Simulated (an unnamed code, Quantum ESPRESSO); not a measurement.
System: KF (Carobbiite), space group Fm-3m.

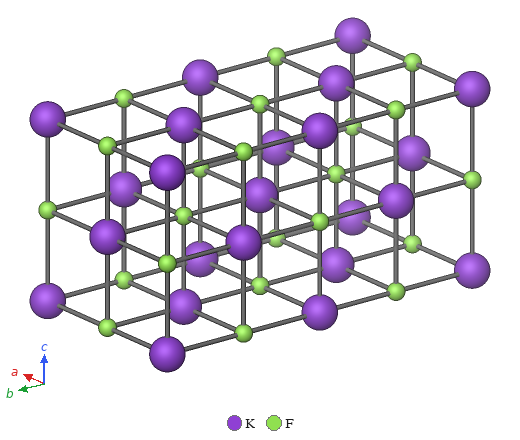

The structure (potassium purple, fluorine green). 1×2×1 conventional cells are drawn. Some periodic images of atoms are drawn too.

```xyz
2
Lattice="-2.5792 0.0000 2.5792 0.0000 2.5792 2.5792 -2.5792 2.5792 0.0000" Properties=species:S:1:pos:R:3 pbc="T T T"
K     0.0000    0.0000    0.0000
F    -2.5792    2.5792    2.5792
```

Method: DFT LDA, scalar-relativistic, plane waves, PseudoDojo norm-conserving pseudopotentials (unnamed code). Settings: cutoff 1142.88 eV, 8×8×8 k-mesh, fixed occupations.

Question: Predict the Born charge (rows field, columns displacement).

Neutrality makes the Born charges add up to zero. The most electronegative element, F, alone carries negative charge. Mean Born charge (rows field, columns displacement): K1 1.15, F2 -1.15 e.

Born charge (rows field, columns displacement) (e), principal values of the symmetric part by kind of site:

```csv
atom,atoms with these values,low,middle,high,mean
K1,1,1.15,1.15,1.15,1.15
F2,1,-1.15,-1.15,-1.15,-1.15
```

In full for F2:

```
-1.15  0.00  0.00
 0.00 -1.15  0.00
 0.00  0.00 -1.15
```

Run time: 99 s on 2 threads of Intel Xeon Platinum 8375C at 2.90GHz (Ice Lake), shared host (unnamed code, DFPT phonons and Raman tensors, LDA, KF, 2 atoms, k-mesh 8×8×8, cutoff 1142.9 eV).

[Host names and launcher messages were left out of these logs when they were recorded.]

[Logs are printed without paths, hosts, clocks, repeated set-up lines and the standing remarks that a program may print on its own settings, such as how far it seeks lower states.]

[Hosts, paths, dates, database ids (printed as entryN), source tags and the programs' standing remarks are cut or masked in the printed files.]

[This study's Quantum ESPRESSO runs used a patched development version (8.0dev).]
